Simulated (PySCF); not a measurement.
**Si5H12: NMR shifts in gas and solvents**

Aim: compute the NMR shifts of Si5H12 (`[SiH3][Si]([SiH3])([SiH3])[SiH3]`), and see what a dielectric continuum does where one was used.

The runs use PySCF 2.14.0, with density-fitted response routines of our own; the level of theory stands in each step. All values are computed, except where a source is named. Atoms count from 0, in the outputs and in this text.

**What was measured.**

From C. Corminboeuf, T. Heine, J. Weber, Chem. Phys. Lett. 357 (2002) 1: ²⁹Si shift of Si0, Si2, Si3, Si4 against TMS (phase not stated) -89.6 ppm; ²⁹Si shift of Si1 against TMS (phase not stated) -165.9 ppm.

How close the calculation comes is told below.

## Step 1: Starting geometry

17 atoms, charge 0, multiplicity 1; geometry from: GFN2-xTB. The atoms were then displaced at random by about 0.01 Å, so the start is not that level's minimum.

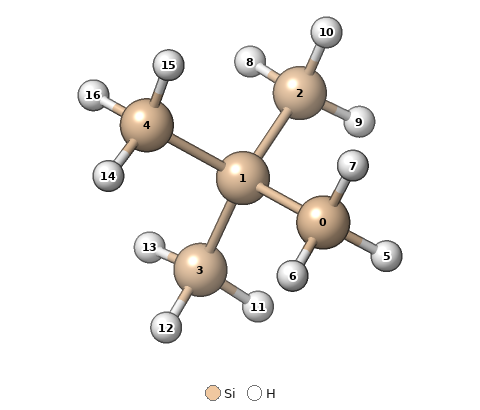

As it starts; silicon light orange, hydrogen white, atoms numbered.

## Step 2: Geometry optimisation at PBE0-D3(BJ)/def2-TZVP

The job: settings as JSON, then the geometry in Å.

```
{"job": {"xc": "PBE0", "basis": "def2-TZVP", "d3": "d3bj", "grid": 2, "shake": 0.01, "kind": "geom"}, "charge": 0, "multiplicity": 1}
Si    -0.386320    -0.899160    -2.135240
Si    -0.007430    -0.005220    -0.004440
Si    -0.032110     2.338790    -0.107930
Si    -1.638190    -0.725230     1.469190
Si     2.084800    -0.745130     0.751740
H     -1.704490    -0.446350    -2.682640
H     -0.402360    -2.340210    -2.154900
H      0.618370    -0.449830    -3.119610
H      0.241090     2.960990     1.224960
H     -1.296060     2.874440    -0.553700
H      0.999410     2.865510    -0.999500
H     -3.004040    -0.299040     1.066310
H     -1.751520    -2.176420     1.576990
H     -1.493860    -0.211940     2.837740
H      2.163630    -2.209150     0.850050
H      3.184160    -0.303130    -0.104540
H      2.408410    -0.217080     2.095700
```

Run with:

```
> OMP_NUM_THREADS=2 python probes_run.py task.json out
```

The driver reads the jobs from task.json and runs them one after another.

Output:

```text
step   0  E = -1454.10742141  max force = 0.017775
step   1  E = -1454.11292329  max force = 0.004085
step   2  E = -1454.11329568  max force = 0.001455
step   3  E = -1454.11336663  max force = 0.000349
step   4  E = -1454.11338049  max force = 0.000285
optimisation converged
```

Run time: 7.3 min. Hardware: 2 threads of Intel Xeon at 2.50GHz, shared host; peak memory 1.5 GiB.

Along the way:

| step | energy from step 0 (eV) | largest force component (eV/Å) |
| --- | --- | --- |
| 0 | 0.0000 | 0.9140 |
| 1 | -0.1497 | 0.2101 |
| 2 | -0.1598 | 0.0748 |
| 3 | -0.1618 | 0.0179 |
| 4 | -0.1622 | 0.0147 |

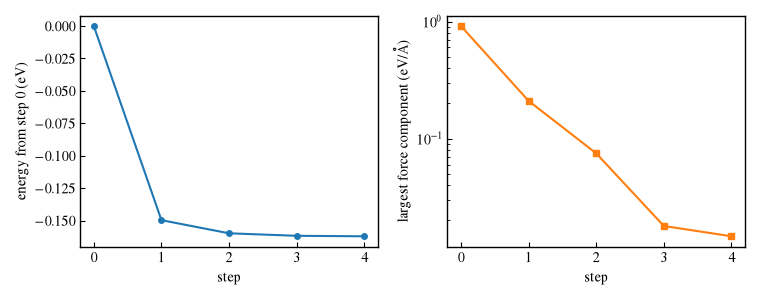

Energy and largest force along the relaxation.

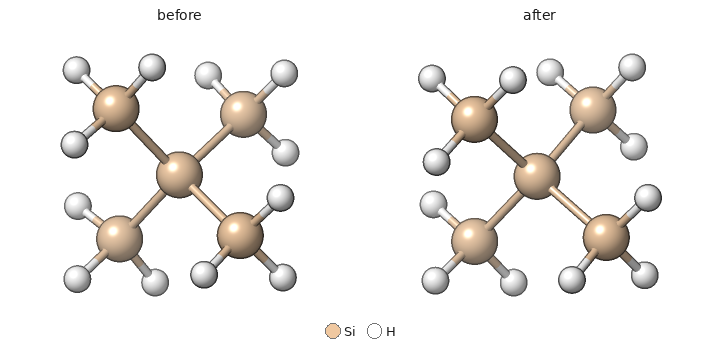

Before and after, at one scale.

Distances of close pairs at the start and the end, largest changes first:

| bond | before (Å) | after (Å) | change (Å) |
| --- | --- | --- | --- |
| Si0–H6 | 1.441 | 1.488 | +0.047 |
| Si2–H9 | 1.443 | 1.488 | +0.045 |
| Si3–H12 | 1.460 | 1.488 | +0.028 |
| Si2–H10 | 1.462 | 1.488 | +0.026 |
| Si4–H15 | 1.462 | 1.488 | +0.026 |
| Si1–Si3 | 2.313 | 2.336 | +0.023 |
| Si3–H13 | 1.469 | 1.488 | +0.019 |
| Si4–H14 | 1.469 | 1.488 | +0.018 |

The next job starts from the end point, and lists it.

| at the end point | value |
| --- | --- |
| rotational constants (GHz, main isotopes) | 1.042, 1.035, 1.028 |
| dipole moment (D) | 0.04 |

## Step 3: NMR shieldings: PBE0/pcSseg-2

The job: settings as JSON, then the geometry in Å.

```
{"job": {"kind": "nmr", "xc": "PBE0", "basis": "pcSseg-2"}, "charge": 0, "multiplicity": 1}
Si    -0.515205    -0.664451    -2.193162
Si     0.006823    -0.009627    -0.013290
Si     0.150536     2.318452     0.110404
Si    -1.688319    -0.725204     1.425842
Si     2.043961    -0.938981     0.649883
H     -1.847042    -0.126040    -2.580459
H     -0.556376    -2.148654    -2.288516
H      0.502311    -0.154850    -3.151554
H      0.438958     2.736283     1.509005
H     -1.131968     2.940615    -0.316164
H      1.238777     2.822239    -0.770468
H     -3.006075    -0.220163     0.953770
H     -1.739581    -2.211574     1.474398
H     -1.448592    -0.212846     2.802187
H      1.966559    -2.424644     0.640502
H      3.131039    -0.511889    -0.271876
H      2.383617    -0.487604     2.026562
```

Method: GIAO PBE0/pcSseg-2 NMR shielding, non-relativistic, gas phase.

Output:

```text
coarse grid: 15560 points
cycle   1  E = -1454.1002717247  dE = -4.018e-01  |g| = 2.043e-01  |ddm| = 2.958e+00
cycle   2  E = -1454.1060107513  dE = -5.739e-03  |g| = 9.080e-02  |ddm| = 2.136e-01
cycle   3  E = -1454.1067836860  dE = -7.729e-04  |g| = 2.479e-02  |ddm| = 8.790e-02
cycle   4  E = -1454.1069566332  dE = -1.729e-04  |g| = 1.177e-02  |ddm| = 4.490e-02
cycle   5  E = -1454.1070051527  dE = -4.852e-05  |g| = 1.102e-03  |ddm| = 1.466e-02
cycle   6  E = -1454.1070054531  dE = -3.003e-07  |g| = 1.767e-04  |ddm| = 1.352e-03
final grid: 124096 points
cycle   7  E = -1454.1261995095  dE = -4.765e-05  |g| = 2.633e-03  |ddm| = 2.454e-02
cycle   8  E = -1454.1261997299  dE = -2.204e-07  |g| = 1.138e-03  |ddm| = 2.469e-03
cycle   9  E = -1454.1261998646  dE = -1.347e-07  |g| = 3.927e-04  |ddm| = 1.295e-03
cycle  10  E = -1454.1261999151  dE = -5.051e-08  |g| = 7.739e-05  |ddm| = 5.667e-04
cycle  11  E = -1454.1261999170  dE = -1.850e-09  |g| = 7.338e-06  |ddm| = 9.368e-05
cycle  12  E = -1454.1261999170  dE = -1.228e-11  |g| = 1.925e-06  |ddm| = 9.530e-06
converged SCF energy = -1454.1261999170

GIAO shielding tensors (ppm)
atom      isotropic    diamagn.    paramagn.     s11        s22        s33       span
  0 Si     443.618     880.613    -436.995    433.671    436.562    460.620     26.949
  1 Si     510.316     885.268    -374.952    508.350    510.062    512.537      4.186
  2 Si     443.320     880.687    -437.367    432.956    436.161    460.845     27.889
  3 Si     443.201     880.695    -437.493    434.052    434.579    460.974     26.922
  4 Si     443.583     880.630    -437.047    433.361    436.870    460.517     27.156
  5 H       27.581      29.665      -2.083     24.116     25.597     33.032      8.916
  6 H       27.575      29.620      -2.045     24.112     25.566     33.047      8.935
  7 H       27.572      29.609      -2.037     24.099     25.534     33.082      8.983
  8 H       27.588      29.720      -2.132     24.144     25.591     33.028      8.884
  9 H       27.582      29.671      -2.089     24.124     25.572     33.050      8.926
 10 H       27.574      29.659      -2.084     24.114     25.526     33.083      8.969
 11 H       27.583      29.705      -2.123     24.132     25.587     33.029      8.897
 12 H       27.575      29.665      -2.089     24.113     25.540     33.073      8.960
 13 H       27.583      29.697      -2.114     24.121     25.586     33.043      8.922
 14 H       27.576      29.641      -2.065     24.109     25.541     33.077      8.968
 15 H       27.573      29.631      -2.059     24.112     25.546     33.059      8.947
 16 H       27.579      29.661      -2.082     24.115     25.603     33.018      8.903
```

Run time: 4.2 min. Hardware: 2 threads of Intel Xeon at 2.50GHz, shared host; peak memory 2.4 GiB.

Shifts follow as δ = σ(reference) − σ, with reference shieldings (ppm) from runs at the same level and on the same kind of geometry: ¹H TMS 31.52, ²⁹Si TMS 342.2. The references are single molecules in the gas phase. Atoms listed in one row are averaged.

| atoms | environment | σ (ppm) | δ (ppm) | measured |
| --- | --- | --- | --- | --- |
| H5, H6, H7, H8, H9 and 7 more | hydrogen on a silicon bonded to Si | 27.58 | 3.94 | – |
| Si0, Si2, Si3, Si4 | silicon bonded to Si, 3 H | 443.4 | -101.2 | -89.6 |
| Si1 | silicon bonded to 4 Si | 510.3 | -168.1 | -165.9 |

Measured data from: C. Corminboeuf, T. Heine, J. Weber, Chem. Phys. Lett. 357 (2002) 1, against TMS.

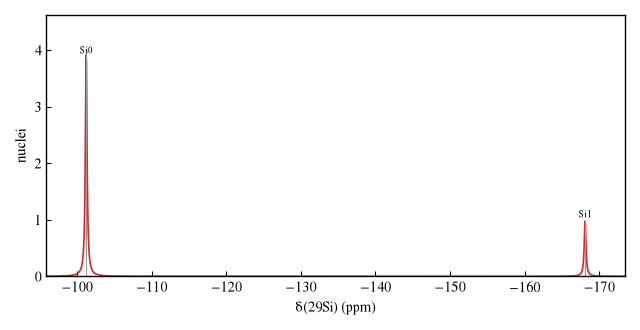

²⁹Si lines at the computed shifts, without couplings. Lines are broadened to a width of 0.27 ppm (Lorentzian).

The run also stored atomic charges by several schemes (e):

| atoms | Mulliken | IAO | Hirshfeld | ESP fit |
| --- | --- | --- | --- | --- |
| Si0, Si2, Si3, Si4 | 0.41 | 0.32 | 0.21 | 0.16 |
| Si1 | -0.37 | -0.14 | 0.01 | -0.03 |

Mulliken charges:

Si0 0.41; Si1 -0.37; Si2 0.41; Si3 0.41; Si4 0.41; H5 -0.10; H6 -0.11; H7 -0.10; H8 -0.10; H9 -0.11; H10 -0.10; H11 -0.10; H12 -0.10; H13 -0.10; H14 -0.10; H15 -0.11; H16 -0.11

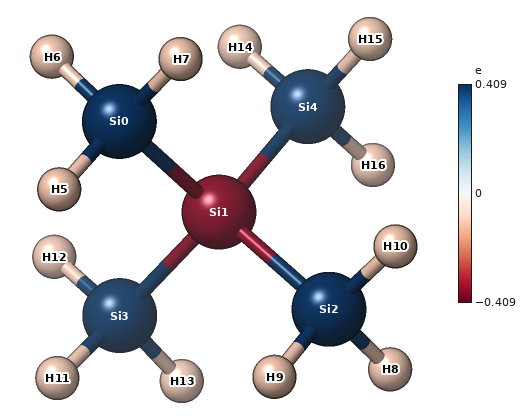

Mulliken charges, as colours on the atoms.

Mayer bond orders: Si0–Si1 0.91, Si1–Si2 0.91, Si1–Si3 0.91, Si1–Si4 0.91.

## Step 4: Nuclear shieldings: KT3/pcSseg-2

Same as in step 3 but for these lines:

```diff
@@ -1,2 +1,2 @@
-{"job": {"kind": "nmr", "xc": "PBE0", "basis": "pcSseg-2"}, "charge": 0, "multiplicity": 1}
+{"job": {"kind": "nmr", "xc": "KT3", "basis": "pcSseg-2", "pop": false}, "charge": 0, "multiplicity": 1}
 Si    -0.515205    -0.664451    -2.193162
```

Method: GIAO KT3/pcSseg-2 NMR shielding, non-relativistic, gas phase.

Output:

```text
coarse grid: 15560 points
cycle   1  E = -1466.3026865976  dE = -3.672e-01  |g| = 2.505e-01  |ddm| = 2.985e+00
cycle   2  E = -1466.3157465475  dE = -1.306e-02  |g| = 1.200e-01  |ddm| = 4.080e-01
cycle   3  E = -1466.3188956634  dE = -3.149e-03  |g| = 2.319e-02  |ddm| = 1.490e-01
cycle   4  E = -1466.3190259710  dE = -1.303e-04  |g| = 7.251e-03  |ddm| = 3.137e-02
cycle   5  E = -1466.3190374632  dE = -1.149e-05  |g| = 2.142e-03  |ddm| = 9.882e-03
cycle   6  E = -1466.3190389348  dE = -1.472e-06  |g| = 8.738e-04  |ddm| = 3.869e-03
final grid: 124096 points
cycle   7  E = -1466.3815561174  dE = -2.495e-04  |g| = 2.380e-02  |ddm| = 3.021e-02
cycle   8  E = -1466.3815617739  dE = -5.656e-06  |g| = 1.324e-02  |ddm| = 1.483e-02
cycle   9  E = -1466.3815757485  dE = -1.397e-05  |g| = 4.298e-03  |ddm| = 1.402e-02
cycle  10  E = -1466.3815831694  dE = -7.421e-06  |g| = 4.475e-04  |ddm| = 5.949e-03
cycle  11  E = -1466.3815832237  dE = -5.434e-08  |g| = 7.289e-05  |ddm| = 5.444e-04
cycle  12  E = -1466.3815832251  dE = -1.388e-09  |g| = 1.301e-05  |ddm| = 8.365e-05
cycle  13  E = -1466.3815832251  dE = -3.888e-11  |g| = 5.418e-06  |ddm| = 2.268e-05
converged SCF energy = -1466.3815832251

GIAO shielding tensors (ppm)
atom      isotropic    diamagn.    paramagn.     s11        s22        s33       span
  0 Si     455.785     882.995    -427.210    444.708    447.494    475.152     30.444
  1 Si     513.688     887.758    -374.071    511.852    513.446    515.766      3.914
  2 Si     455.502     883.070    -427.568    444.027    447.148    475.332     31.306
  3 Si     455.398     883.078    -427.680    445.113    445.626    475.454     30.341
  4 Si     455.739     883.011    -427.272    444.392    447.780    475.047     30.654
  5 H       27.785      30.045      -2.261     24.461     25.840     33.053      8.593
  6 H       27.777      29.998      -2.221     24.457     25.806     33.067      8.610
  7 H       27.774      29.987      -2.213     24.444     25.777     33.101      8.656
  8 H       27.792      30.101      -2.309     24.490     25.836     33.050      8.559
  9 H       27.784      30.050      -2.266     24.471     25.813     33.070      8.599
 10 H       27.778      30.037      -2.259     24.461     25.769     33.103      8.642
 11 H       27.786      30.085      -2.298     24.478     25.831     33.050      8.572
 12 H       27.779      30.042      -2.264     24.460     25.783     33.092      8.632
 13 H       27.787      30.077      -2.290     24.467     25.829     33.063      8.596
 14 H       27.779      30.020      -2.241     24.455     25.786     33.096      8.642
 15 H       27.775      30.010      -2.235     24.458     25.788     33.079      8.621
 16 H       27.781      30.042      -2.261     24.460     25.843     33.039      8.579
```

It took 3.5 min on 2 threads of Intel Xeon at 2.50GHz, shared host; peak memory 2.5 GiB.

This run: δ Si0 -96.2, Si1 -154.3, H5 3.85 ppm (means over like atoms).

## Step 5: Shielding tensors: wB97X-D/pcSseg-2

Same as in step 4 but for these lines:

```diff
@@ -1,2 +1,2 @@
-{"job": {"kind": "nmr", "xc": "KT3", "basis": "pcSseg-2", "pop": false}, "charge": 0, "multiplicity": 1}
+{"job": {"kind": "nmr", "xc": "wB97X-D", "basis": "pcSseg-2", "pop": false}, "charge": 0, "multiplicity": 1}
 Si    -0.515205    -0.664451    -2.193162
```

Method: GIAO wB97X-D/pcSseg-2 NMR shielding, non-relativistic, gas phase.

Output:

```text
coarse grid: 15560 points
cycle   1  E = -1454.6828944914  dE = -4.682e-01  |g| = 2.432e-01  |ddm| = 2.939e+00
cycle   2  E = -1454.7008406898  dE = -1.795e-02  |g| = 1.058e-01  |ddm| = 3.010e-01
cycle   3  E = -1454.7033007394  dE = -2.460e-03  |g| = 2.933e-02  |ddm| = 1.292e-01
cycle   4  E = -1454.7036225264  dE = -3.218e-04  |g| = 8.079e-03  |ddm| = 5.295e-02
cycle   5  E = -1454.7036391093  dE = -1.658e-05  |g| = 1.428e-03  |ddm| = 1.009e-02
cycle   6  E = -1454.7036402939  dE = -1.185e-06  |g| = 2.930e-04  |ddm| = 4.205e-03
final grid: 124096 points
cycle   7  E = -1454.7342739475  dE = -1.105e-04  |g| = 3.694e-03  |ddm| = 3.042e-02
cycle   8  E = -1454.7342762857  dE = -2.338e-06  |g| = 1.514e-03  |ddm| = 4.787e-03
cycle   9  E = -1454.7342766279  dE = -3.423e-07  |g| = 3.546e-04  |ddm| = 1.333e-03
cycle  10  E = -1454.7342766718  dE = -4.387e-08  |g| = 1.263e-04  |ddm| = 6.148e-04
cycle  11  E = -1454.7342766767  dE = -4.937e-09  |g| = 2.340e-05  |ddm| = 1.734e-04
cycle  12  E = -1454.7342766773  dE = -6.041e-10  |g| = 5.781e-06  |ddm| = 1.021e-04
converged SCF energy = -1454.7342766773

GIAO shielding tensors (ppm)
atom      isotropic    diamagn.    paramagn.     s11        s22        s33       span
  0 Si     443.235     880.469    -437.234    434.330    437.035    458.340     24.009
  1 Si     509.740     885.242    -375.502    507.799    509.503    511.918      4.119
  2 Si     442.941     880.545    -437.604    433.664    436.587    458.572     24.908
  3 Si     442.816     880.555    -437.739    434.616    435.128    458.705     24.089
  4 Si     443.212     880.486    -437.275    434.065    437.332    458.239     24.173
  5 H       27.747      29.765      -2.017     24.289     25.797     33.156      8.867
  6 H       27.743      29.716      -1.973     24.284     25.770     33.174      8.890
  7 H       27.739      29.704      -1.965     24.272     25.737     33.208      8.936
  8 H       27.752      29.822      -2.069     24.316     25.790     33.152      8.836
  9 H       27.748      29.770      -2.021     24.294     25.775     33.177      8.883
 10 H       27.741      29.755      -2.013     24.286     25.728     33.209      8.923
 11 H       27.747      29.806      -2.059     24.301     25.787     33.151      8.850
 12 H       27.743      29.762      -2.019     24.285     25.743     33.200      8.915
 13 H       27.750      29.797      -2.047     24.292     25.788     33.171      8.879
 14 H       27.742      29.736      -1.994     24.282     25.741     33.202      8.920
 15 H       27.740      29.727      -1.987     24.284     25.749     33.186      8.902
 16 H       27.745      29.762      -2.017     24.286     25.805     33.143      8.857
```

Wall time 4.8 min (2 threads of Intel Xeon at 2.50GHz, shared host); peak memory 2.6 GiB.

In short: δ Si0 -101.6, Si1 -168.3, H5 3.89 ppm (means over like atoms).

[end of part 1 of 2]
